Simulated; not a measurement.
# Relaxation around a Br vacancy in Na₃BrO

A Br vacancy in Na₃BrO, a crystal with space group Pm3̄m: charge state −1, in a supercell of 59 atoms. The atoms were relaxed with PBEsol.

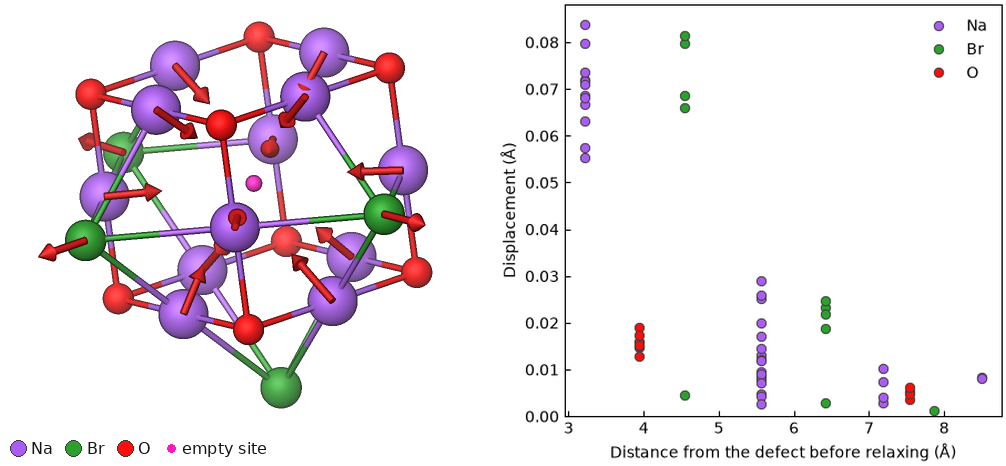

Left: the surroundings of the defect before relaxing, with arrows 18 times as long as the displacements. Right: how far each atom moves.

The nearest neighbours of the empty site are twelve Na. Their distance from it shrinks from 3.21 to 3.14 Å on average. The largest displacement is 0.08 Å; beyond 4.5 Å, half the shortest distance between a defect and its periodic image, no atom moves by more than 0.07 Å.

Cost of the run (relaxation of atoms, PBEsol, Na36Br11O12, 59 atoms, charge -1, k-mesh 1×1×1, cutoff 420 eV): 57 s of wall time on 4 threads of Arm Neoverse V1, shared host.
